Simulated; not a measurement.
## Energy of Na along a strain of the cell

System: Na (I4/mmm, 1 atom in the cell).
Method: DFT LDA, scalar-relativistic, plane waves, PAW, no spin polarisation.

The 7 runs differ only in the geometry, by a strain of the cell at fixed fractional positions. Against run 4, the strain is εzz = η. The structure derives from a Materials Project entry.

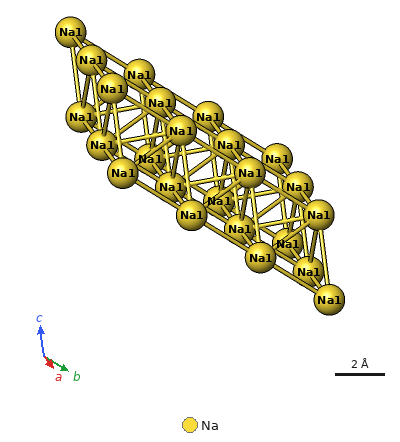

Figure 1. The structure of run 4 (ball-and-stick view of the cell of the calculation, repeated 2 × 3 × 1, seen slightly off an axis; atoms are numbered from 1 in the order of the input).

**Input of run 4**
```yaml
crystal:
  lattice:
    - [-1.768, 1.768, 2.5420818476]
    - [1.768, -1.768, 2.5420818476]
    - [1.768, 1.768, -2.5420818476]
  atoms:
    - { symbol: Na, position: [0.0, 0.0, 0.0] }
basis:
  ecutwfc: 520.0
kpoints:
  mp_grid: { grid: [18, 18, 18] }
hamiltonian:
  xc: lda
  pseudopotentials: { kind: paw }
scf:
  occupations: { method: gaussian, width: 0.15 }
output:
  forces: true
  stress: true
  eigenvalues: true
```

Command:
```bash
dft run input.yaml --threads 1 --pin off --max-ram 2048MiB --backend cpu --events-out ev --progress --plain --runs-dir out
```

Run 6 differs from it as follows:
```diff
-    - [-1.768, 1.768, 2.5420818476]
-    - [1.768, -1.768, 2.5420818476]
-    - [1.768, 1.768, -2.5420818476]
+    - [-1.768, 1.768, 2.74545]
+    - [1.768, -1.768, 2.74545]
+    - [1.768, 1.768, -2.74545]
```

**Results, with one run withheld**

```csv
run,strain parameter η (%),"free energy per atom, from the lowest run given (meV)",pressure (GPa)
1,−11.9993,32.47,2.23
2,−8.0006,17.50,1.53
3,−3.9999,7.47,0.96
4,0.0000,1.78,0.48
5,3.9994,0.00,0.09
6,8.0001,?,?
7,12.0007,7.52,−0.51
```

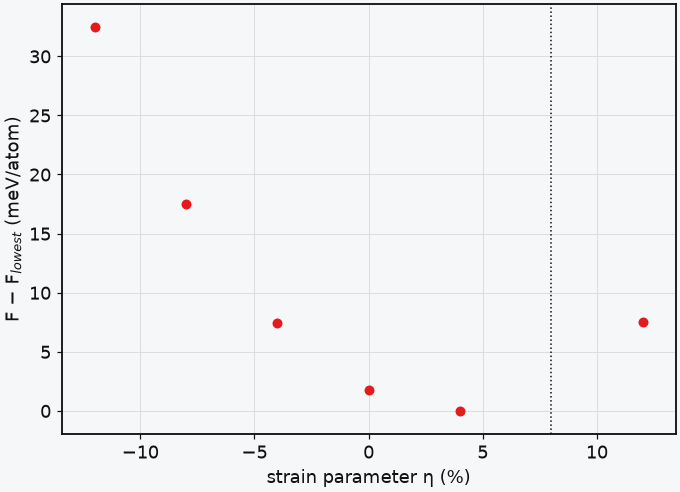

Figure 2. Free energy per atom of the runs given; the dotted line marks run 6.

What should run 6 give?

A cubic polynomial in the coordinate, fitted to the 6 runs given, misses them by at most 0.07 meV per atom. With x = η + 1.3333, it reads F = 3.1579 − 1.2515 x + 0.13043 x² − 0.0009064 x³ (meV per atom). At run 6 it gives 2.10 meV per atom, and the run itself gives 2.07. The fit has its minimum at η = 3.7317 %.

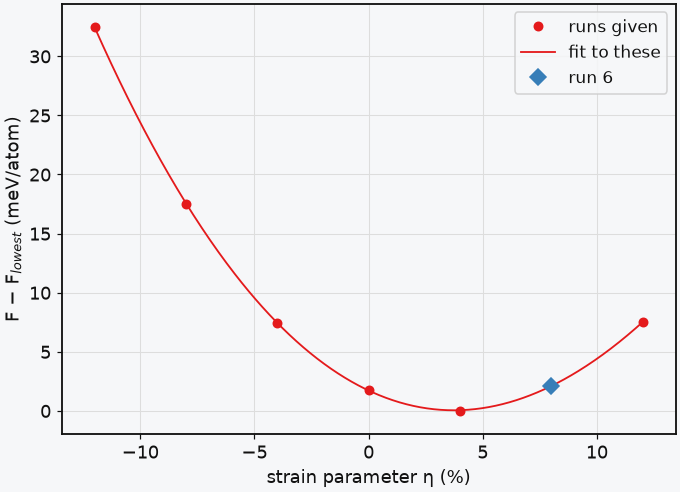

Figure 3. The fit and the withheld run.

**Output, shortened to warnings, some set-up lines, iterations and results (run 6)**
```
Basis set: ecut = 520 eV, 927 PW (Γ)
Symmetry: 16 space group operations
k-points: 480 of 5832
Initial density: superposition of atomic densities (neutral atoms: chi_scale 0, normalization atom), corrected by the library's trained network
[...]
SCF iter   1: F=—  HF=-1466.612173 eV  |F-HF|=—  |Δ(HF+E_count)|=         —  Δρ=5.58e-3  dr2=4.34e-3  ethr=1.77e-3  ⟨swp⟩=5.0  Hψ=28103  notcnv=0
SCF iter   2: F=—  HF=-1466.608659 eV  |F-HF|=—  |Δ(HF+E_count)|=   3.51e-3  Δρ=1.54e-3  dr2=3.94e-4  ethr=4.82e-5  ⟨swp⟩=2.1  Hψ=9873  notcnv=0
SCF iter   3: F=—  HF=-1466.608562 eV  |F-HF|=—  |Δ(HF+E_count)|=   9.69e-5  Δρ=1.91e-4  dr2=1.03e-5  ethr=4.37e-6  ⟨swp⟩=2.1  Hψ=6194  notcnv=0  defer=1
SCF iter   4: F=—  HF=-1466.608576 eV  |F-HF|=—  |Δ(HF+E_count)|=   1.35e-5  Δρ=4.99e-5  dr2=3.00e-7  ethr=1.15e-7  ⟨swp⟩=2.5  Hψ=6374  notcnv=0  defer=1
SCF iter   5: F=-1466.608575 eV  HF=-1466.608575 eV  |F-HF|=6.00e-10  |Δ(HF+E_count)|=   2.43e-7  Δρ=2.08e-6  dr2=5.58e-10  ethr=3.34e-9  ⟨swp⟩=2.0  Hψ=6088  notcnv=0  defer=1
SCF iter   6: F=-1466.608575 eV  HF=-1466.608575 eV  |F-HF|=2.27e-13  |Δ(HF+E_count)|=  9.44e-11  Δρ=6.53e-8  dr2=1.20e-12  ethr=6.20e-12  ⟨swp⟩=2.0  Hψ=14463  notcnv=0
SCF 1 converged in 6 iterations: F = -1466.608575 eV  dr2 = 1.20e-12
SCF converged after 6 iterations
Free energy (F): -1466.608575 eV
Harris-Foulkes:  -1466.608575 eV  (|F-HF|=2.27e-13)
Internal energy: -1466.603463 eV  (E = F + TS)
E sigma→0 (E₀):  -1466.606019 eV
Entropy (-TS):   -0.005112 eV (-5.112 meV/atom)
Fermi energy:    1.910946 eV
--- Per-component energies (eV) ---
  E_band       = -238.658525
  E_kinetic    = 120.186422
  E_local      = -1420.253288  (includes V_loc(G=0)·N_el)
  E_nonlocal   = 116.642150
  E_hartree    = 516.937917
  E_xc         = -37.413175
  E_vxc        = -48.680654  (∫ρ·V_xc dr)
  E_paw        = -244.675398  (= ΣΔE_a)
  E_vpaw       = -40.428959  (= ΣTr[D̂ρ^β])
  E_aug_tail   = -0.000002  (compensation charges beyond the density's cutoff)
  E_ewald      = -518.168978
  E_core_change = 0.140890  (= ΣΔE_core)
  E_smearing   = -0.005112  (= −TS)
  E_closure    = 0.000000  (closes the sum)
  Σ components = -1466.608575   (vs F -1466.608575, Δ=0.00e0)
--- Forces (eV/Å), atoms counted from 1 ---
  atom   1  Na     0.00000000    -0.00000000    -0.00000000
  max |Σ_I F_I| component: 4.93e-32 eV/Å
--- Stress (GPa, compression-positive) ---
       -0.118032       0.000000       0.000000
        0.000000      -0.118032      -0.000000
        0.000000       0.000000      -0.486847
  P = ⅓ Tr σ = -0.2410 GPa (-2.410 kbar)
```

Time and hardware: 7 timed runs behind this (LDA single point) needed 12 to 17 s of wall time each (median 15 s), on one thread of Arm Neoverse N1. The hosts were shared, so the times are rough. The program was a development build.
